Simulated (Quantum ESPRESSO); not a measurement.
Run report: Mn$_{3}$Si, band-structure run (part 1 of 3)

System: Mn$_{3}$Si (Fm-3m, 4 atoms in the cell).
Method: Kohn-Sham DFT of a periodic cell, PBEsol, GBRV 1.5 PBEsol, spin-polarised (Quantum ESPRESSO 7.5).

The structure derives from an entry of the Crystallography Open Database.

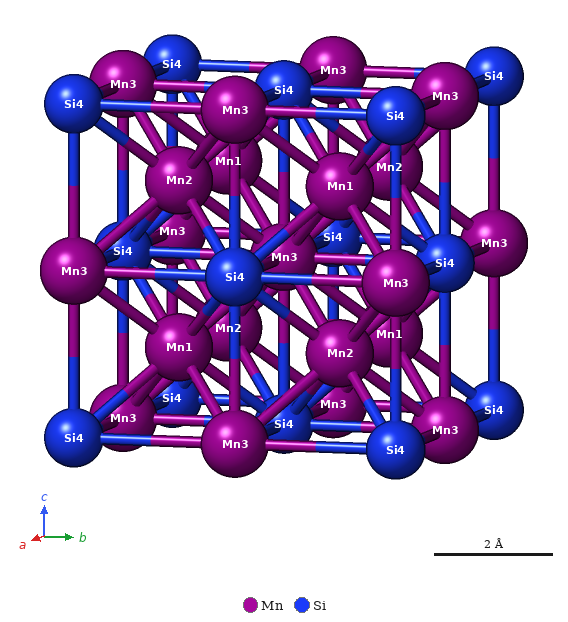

The structure as given in the input (ball-and-stick view of the cell 4 times as large as that of the calculation, set on its symmetry axes, seen slightly off an axis; atoms are numbered from 1 in the order of the input). An atom can appear more than once, as a periodic image. Near neighbours in the periodic cell (some may lie outside the picture): Mn has 4 Mn at 2.48 Å and 4 Si at 2.48 Å; Mn has 8 Mn at 2.48 Å and 6 Si at 2.86 Å; Si has 14 Mn at 2.48 to 2.86 Å.

**Input**
```
&CONTROL
  calculation = 'scf'
  prefix = 'pwscf'
  outdir = './tmp'
  pseudo_dir = './pseudo'
  tprnfor = .true.
  tstress = .true.
  disk_io = 'low'
/
&SYSTEM
  ibrav = 0
  nat = 4
  ntyp = 2
  ecutwfc = 45
  ecutrho = 360
  nbnd = 37
  occupations = 'smearing'
  smearing = 'fd'
  degauss = 0.00367493
  nspin = 2
  starting_magnetization(1) = 0.2667
  starting_magnetization(2) = 0
/
&ELECTRONS
  conv_thr = 8d-10
  electron_maxstep = 120
  mixing_beta = 0.3
/
ATOMIC_SPECIES
Mn    54.9380 mn_pbesol_v1.5.uspp.F.UPF
Si    28.0850 si_pbesol_v1.uspp.F.UPF
CELL_PARAMETERS bohr
   0.0000000000    5.4065064426    5.4065064426
   5.4065064426    0.0000000000    5.4065064426
   5.4065064426    5.4065064426    0.0000000000
ATOMIC_POSITIONS bohr
Mn     8.1097596638    8.1097596638    8.1097596638
Mn     2.7032532213    2.7032532213    2.7032532213
Mn     5.4065064426    5.4065064426    5.4065064426
Si     0.0000000000    0.0000000000    0.0000000000
K_POINTS automatic
8 8 8 0 0 0
```

**File bands.in**
```
&CONTROL
  calculation = 'bands'
  prefix = 'pwscf'
  outdir = './tmp'
  pseudo_dir = './pseudo'
  disk_io = 'low'
  verbosity = 'high'
/
&SYSTEM
  ibrav = 0
  nat = 4
  ntyp = 2
  ecutwfc = 45
  ecutrho = 360
  nbnd = 37
  occupations = 'smearing'
  smearing = 'fd'
  degauss = 0.00367493
  nspin = 2
  starting_magnetization(1) = 0.2667
  starting_magnetization(2) = 0
/
&ELECTRONS
  conv_thr = 1d-08
  electron_maxstep = 120
  mixing_beta = 0.3
  diago_full_acc = .true.
  startingwfc = 'random'
/
ATOMIC_SPECIES
Mn    54.9380 mn_pbesol_v1.5.uspp.F.UPF
Si    28.0850 si_pbesol_v1.uspp.F.UPF
CELL_PARAMETERS bohr
   0.0000000000    5.4065064426    5.4065064426
   5.4065064426    0.0000000000    5.4065064426
   5.4065064426    5.4065064426    0.0000000000
ATOMIC_POSITIONS bohr
Mn     8.1097596638    8.1097596638    8.1097596638
Mn     2.7032532213    2.7032532213    2.7032532213
Mn     5.4065064426    5.4065064426    5.4065064426
Si     0.0000000000    0.0000000000    0.0000000000
K_POINTS crystal
60
 0.0000000000  0.0000000000  0.0000000000 1
 0.0625000000  0.0000000000  0.0625000000 1
 0.1250000000  0.0000000000  0.1250000000 1
 0.1875000000  0.0000000000  0.1875000000 1
 0.2500000000  0.0000000000  0.2500000000 1
 0.3125000000  0.0000000000  0.3125000000 1
 0.3750000000  0.0000000000  0.3750000000 1
 0.4375000000  0.0000000000  0.4375000000 1
 0.5000000000  0.0000000000  0.5000000000 1
 0.5000000000  0.0625000000  0.5625000000 1
 0.5000000000  0.1250000000  0.6250000000 1
 0.5000000000  0.1875000000  0.6875000000 1
 0.5000000000  0.2500000000  0.7500000000 1
 0.4375000000  0.3125000000  0.7500000000 1
 0.3750000000  0.3750000000  0.7500000000 1
 0.3375000000  0.3375000000  0.6750000000 1
 0.3000000000  0.3000000000  0.6000000000 1
 0.2625000000  0.2625000000  0.5250000000 1
 0.2250000000  0.2250000000  0.4500000000 1
 0.1875000000  0.1875000000  0.3750000000 1
 0.1500000000  0.1500000000  0.3000000000 1
 0.1125000000  0.1125000000  0.2250000000 1
 0.0750000000  0.0750000000  0.1500000000 1
 0.0375000000  0.0375000000  0.0750000000 1
 0.0000000000  0.0000000000  0.0000000000 1
 0.0625000000  0.0625000000  0.0625000000 1
 0.1250000000  0.1250000000  0.1250000000 1
 0.1875000000  0.1875000000  0.1875000000 1
 0.2500000000  0.2500000000  0.2500000000 1
 0.3125000000  0.3125000000  0.3125000000 1
 0.3750000000  0.3750000000  0.3750000000 1
 0.4375000000  0.4375000000  0.4375000000 1
 0.5000000000  0.5000000000  0.5000000000 1
 0.5250000000  0.4500000000  0.5250000000 1
 0.5500000000  0.4000000000  0.5500000000 1
 0.5750000000  0.3500000000  0.5750000000 1
 0.6000000000  0.3000000000  0.6000000000 1
 0.6250000000  0.2500000000  0.6250000000 1
 0.5833333333  0.2500000000  0.6666666667 1
 0.5416666667  0.2500000000  0.7083333333 1
 0.5000000000  0.2500000000  0.7500000000 1
 0.5000000000  0.2857142857  0.7142857143 1
 0.5000000000  0.3214285714  0.6785714286 1
 0.5000000000  0.3571428571  0.6428571429 1
 0.5000000000  0.3928571429  0.6071428571 1
 0.5000000000  0.4285714286  0.5714285714 1
 0.5000000000  0.4642857143  0.5357142857 1
 0.5000000000  0.5000000000  0.5000000000 1
 0.4821428571  0.4821428571  0.5357142857 1
 0.4642857143  0.4642857143  0.5714285714 1
 0.4464285714  0.4464285714  0.6071428571 1
 0.4285714286  0.4285714286  0.6428571429 1
 0.4107142857  0.4107142857  0.6785714286 1
 0.3928571429  0.3928571429  0.7142857143 1
 0.3750000000  0.3750000000  0.7500000000 1
 0.6250000000  0.2500000000  0.6250000000 1
 0.5937500000  0.1875000000  0.5937500000 1
 0.5625000000  0.1250000000  0.5625000000 1
 0.5312500000  0.0625000000  0.5312500000 1
 0.5000000000  0.0000000000  0.5000000000 1
```

Run on 2 threads of Arm Neoverse V2, 24 GiB of memory available, shared host.

Command:
```bash
OMP_NUM_THREADS=1 mpirun -n 2 pw.x -nk 2 -in pw.in > pw.out
OMP_NUM_THREADS=1 mpirun -n 2 pw.x -nk 2 -in bands.in > bands.out
```

**What the program printed**
```
This program is part of the open-source Quantum ESPRESSO suite
     for quantum simulation of materials; please cite
         "P. Giannozzi et al., J. Phys.:Condens. Matter 21 395502 (2009);
         "P. Giannozzi et al., J. Phys.:Condens. Matter 29 465901 (2017);
         "P. Giannozzi et al., J. Chem. Phys. 152 154105 (2020);
          URL
     in publications or presentations arising from this work. More details at

     Message from routine setup:
     using ibrav=0 with symmetry is DISCOURAGED, use correct ibrav instead

     K-points division:     npool     =       2
     Subspace diagonalization in iterative solution of the eigenvalue problem:
     a serial algorithm will be used

     G-vector sticks info
     --------------------
     sticks:   dense  smooth     PW     G-vecs:    dense   smooth      PW
     Sum        1453     733    223                36325    12939    2229

     Using Slab Decomposition

     bravais-lattice index     =            0
     lattice parameter (alat)  =       7.6460  a.u.
     unit-cell volume          =     316.0677 (a.u.)^3
     number of atoms/cell      =            4
     number of atomic types    =            2
     number of electrons       =        49.00
     number of Kohn-Sham states=           37
     kinetic-energy cutoff     =      45.0000  Ry
     charge density cutoff     =     360.0000  Ry
     scf convergence threshold =      8.0E-10
     mixing beta               =       0.3000
     number of iterations used =            8  plain     mixing
     Exchange-correlation= SLA  PW   PSX  PSC
                           (   1   4  10   8   0   0   0)

     celldm(1)=   7.645955  celldm(2)=   0.000000  celldm(3)=   0.000000
     celldm(4)=   0.000000  celldm(5)=   0.000000  celldm(6)=   0.000000

     crystal axes: (cart. coord. in units of alat)
               a(1) = (   0.000000   0.707107   0.707107 )
               a(2) = (   0.707107   0.000000   0.707107 )
               a(3) = (   0.707107   0.707107   0.000000 )

     reciprocal axes: (cart. coord. in units 2 pi/alat)
               b(1) = ( -0.707107  0.707107  0.707107 )
               b(2) = (  0.707107 -0.707107  0.707107 )
               b(3) = (  0.707107  0.707107 -0.707107 )

     PseudoPot. # 1 for Mn read from file:
     mn_pbesol_v1.5.uspp.F.UPF
     Pseudo is Ultrasoft + core correction, Zval = 15.0
     Generated by new atomic code, or converted to UPF format
     Using radial grid of  859 points,  6 beta functions with:
                l(1) =   0
                l(2) =   0
                l(3) =   1
                l(4) =   1
                l(5) =   2
                l(6) =   2
     Q(r) pseudized with  8 coefficients,  rinner =    0.950   0.950   0.950
                                                       0.950   0.950

     PseudoPot. # 2 for Si read from file:
     si_pbesol_v1.uspp.F.UPF
     Pseudo is Ultrasoft + core correction, Zval =  4.0
     Generated by new atomic code, or converted to UPF format
     Using radial grid of  899 points,  6 beta functions with:
                l(1) =   0
                l(2) =   0
                l(3) =   1
                l(4) =   1
                l(5) =   2
                l(6) =   2
     Q(r) pseudized with  8 coefficients,  rinner =    0.900   0.900   0.900
                                                       0.900   0.900

     atomic species   valence    mass     pseudopotential
     Mn               15.00    54.93800     Mn( 1.00)
     Si                4.00    28.08500     Si( 1.00)

     Starting magnetic structure
     atomic species   magnetization
     Mn              0.267
     Si              0.000

     48 Sym. Ops., with inversion, found

   Cartesian axes

     site n.     atom                  positions (alat units)
         1        Mn     tau(   1) = (   1.0606602   1.0606602   1.0606602  )
         2        Mn     tau(   2) = (   0.3535534   0.3535534   0.3535534  )
         3        Mn     tau(   3) = (   0.7071068   0.7071068   0.7071068  )
         4        Si     tau(   4) = (   0.0000000   0.0000000   0.0000000  )

     number of k points=    29  Fermi-Dirac smearing, width (Ry)=  0.0037
                       cart. coord. in units 2pi/alat
        k(    1) = (   0.0000000   0.0000000   0.0000000), wk =   0.0019531
        k(    2) = (   0.0883883   0.0883883  -0.0883883), wk =   0.0156250
        k(    3) = (   0.1767767   0.1767767  -0.1767767), wk =   0.0156250
        k(    4) = (   0.2651650   0.2651650  -0.2651650), wk =   0.0156250
        k(    5) = (  -0.3535534  -0.3535534   0.3535534), wk =   0.0078125
        k(    6) = (   0.1767767   0.0000000   0.0000000), wk =   0.0117188
        k(    7) = (   0.2651650   0.0883883  -0.0883883), wk =   0.0468750
        k(    8) = (   0.3535534   0.1767767  -0.1767767), wk =   0.0468750
        k(    9) = (  -0.2651650  -0.4419417   0.4419417), wk =   0.0468750
        k(   10) = (  -0.1767767  -0.3535534   0.3535534), wk =   0.0468750
        k(   11) = (  -0.0883883  -0.2651650   0.2651650), wk =   0.0468750
        k(   12) = (   0.0000000  -0.1767767   0.1767767), wk =   0.0234375
        k(   13) = (   0.3535534   0.0000000   0.0000000), wk =   0.0117188
        k(   14) = (   0.4419417   0.0883883  -0.0883883), wk =   0.0468750
        k(   15) = (  -0.1767767  -0.5303301   0.5303301), wk =   0.0468750
        k(   16) = (  -0.0883883  -0.4419417   0.4419417), wk =   0.0468750
        k(   17) = (   0.0000000  -0.3535534   0.3535534), wk =   0.0234375
        k(   18) = (   0.5303301  -0.0000000   0.0000000), wk =   0.0117188
        k(   19) = (  -0.0883883  -0.6187184   0.6187184), wk =   0.0468750
        k(   20) = (   0.0000000  -0.5303301   0.5303301), wk =   0.0234375
        k(   21) = (  -0.7071068   0.0000000   0.0000000), wk =   0.0058594
        k(   22) = (   0.3535534   0.1767767   0.0000000), wk =   0.0468750
        k(   23) = (  -0.2651650  -0.4419417   0.6187184), wk =   0.0937500
        k(   24) = (  -0.1767767  -0.3535534   0.5303301), wk =   0.0468750
        k(   25) = (  -0.1767767  -0.5303301   0.7071068), wk =   0.0468750
        k(   26) = (  -0.0883883  -0.4419417   0.6187184), wk =   0.0937500
        k(   27) = (   0.0000000  -0.3535534   0.5303301), wk =   0.0468750
        k(   28) = (  -0.7071068   0.1767767  -0.0000000), wk =   0.0234375
        k(   29) = (  -0.7071068   0.3535534   0.0000000), wk =   0.0117188

     Dense  grid:    36325 G-vectors     FFT dimensions: (  48,  48,  48)

     Smooth grid:    12939 G-vectors     FFT dimensions: (  36,  36,  36)

     Check: negative core charge=   -0.000020
     Generating pointlists ...
     new r_m :   0.2526 (alat units)  1.9314 (a.u.) for type    1
     new r_m :   0.2526 (alat units)  1.9314 (a.u.) for type    2

     Initial potential from superposition of free atoms

     starting charge      47.4991, renormalised to      49.0000
     Starting wfcs are   43 randomized atomic wfcs

     Self-consistent Calculation

     iteration #  1     ecut=    45.00 Ry     beta= 0.30
     Davidson diagonalization with overlap
     ethr =  1.00E-02,  avg # of iterations =  4.2

     total energy              =    -641.71223664 Ry
     estimated scf accuracy    <       4.75510546 Ry

     total magnetization       =     5.43 Bohr mag/cell
     absolute magnetization    =     5.65 Bohr mag/cell

     iteration #  2     ecut=    45.00 Ry     beta= 0.30
     Davidson diagonalization with overlap
     ethr =  9.70E-03,  avg # of iterations =  2.1

     total energy              =    -642.29946555 Ry
     estimated scf accuracy    <       2.05837487 Ry

     total magnetization       =     6.98 Bohr mag/cell
     absolute magnetization    =     7.31 Bohr mag/cell

     iteration #  3     ecut=    45.00 Ry     beta= 0.30
     Davidson diagonalization with overlap
     ethr =  4.20E-03,  avg # of iterations =  2.0

     total energy              =    -642.47440598 Ry
     estimated scf accuracy    <       5.95416232 Ry

     total magnetization       =     6.88 Bohr mag/cell
     absolute magnetization    =     7.01 Bohr mag/cell

     iteration #  4     ecut=    45.00 Ry     beta= 0.30
     Davidson diagonalization with overlap
     ethr =  4.20E-03,  avg # of iterations =  1.0

     total energy              =    -642.80125571 Ry
     estimated scf accuracy    <       0.07882178 Ry

     total magnetization       =     7.06 Bohr mag/cell
     absolute magnetization    =     7.33 Bohr mag/cell

     iteration #  5     ecut=    45.00 Ry     beta= 0.30
     Davidson diagonalization with overlap
     ethr =  1.61E-04,  avg # of iterations =  2.9

     total energy              =    -642.82475573 Ry
     estimated scf accuracy    <       0.22097625 Ry

     total magnetization       =     5.94 Bohr mag/cell
     absolute magnetization    =     6.32 Bohr mag/cell

     iteration #  6     ecut=    45.00 Ry     beta= 0.30
     Davidson diagonalization with overlap
     ethr =  1.61E-04,  avg # of iterations =  1.3

     total energy              =    -642.83282638 Ry
     estimated scf accuracy    <       0.06798391 Ry

     total magnetization       =     5.71 Bohr mag/cell
     absolute magnetization    =     6.08 Bohr mag/cell

     iteration #  7     ecut=    45.00 Ry     beta= 0.30
     Davidson diagonalization with overlap
     ethr =  1.39E-04,  avg # of iterations =  1.1

     total energy              =    -642.83709214 Ry
     estimated scf accuracy    <       0.07316026 Ry

     total magnetization       =     5.41 Bohr mag/cell
     absolute magnetization    =     5.79 Bohr mag/cell

     iteration #  8     ecut=    45.00 Ry     beta= 0.30
     Davidson diagonalization with overlap
     ethr =  1.39E-04,  avg # of iterations =  1.1

     total energy              =    -642.85720770 Ry
     estimated scf accuracy    <       0.03093374 Ry

     total magnetization       =     3.99 Bohr mag/cell
     absolute magnetization    =     4.37 Bohr mag/cell

     iteration #  9     ecut=    45.00 Ry     beta= 0.30
     Davidson diagonalization with overlap
     ethr =  6.31E-05,  avg # of iterations =  2.2

     total energy              =    -642.87281346 Ry
     estimated scf accuracy    <       0.01370564 Ry

     total magnetization       =     3.05 Bohr mag/cell
     absolute magnetization    =     3.30 Bohr mag/cell

     iteration # 10     ecut=    45.00 Ry     beta= 0.30
     Davidson diagonalization with overlap
     ethr =  2.80E-05,  avg # of iterations =  1.8

     total energy              =    -642.86833301 Ry
     estimated scf accuracy    <       0.01209577 Ry

     total magnetization       =     2.92 Bohr mag/cell
     absolute magnetization    =     3.06 Bohr mag/cell

[... 56 further cycles ...]
     iteration # 67     ecut=    45.00 Ry     beta= 0.30
     Davidson diagonalization with overlap
     ethr =  1.03E-07,  avg # of iterations =  1.0

     total energy              =    -642.89302032 Ry
     estimated scf accuracy    <       0.00004509 Ry
```

Timing: the PBEsol band structure behind this (4 atoms in its input) took 5.1 min on 2 MPI ranks of Arm Neoverse V2. The machine was shared with other jobs.
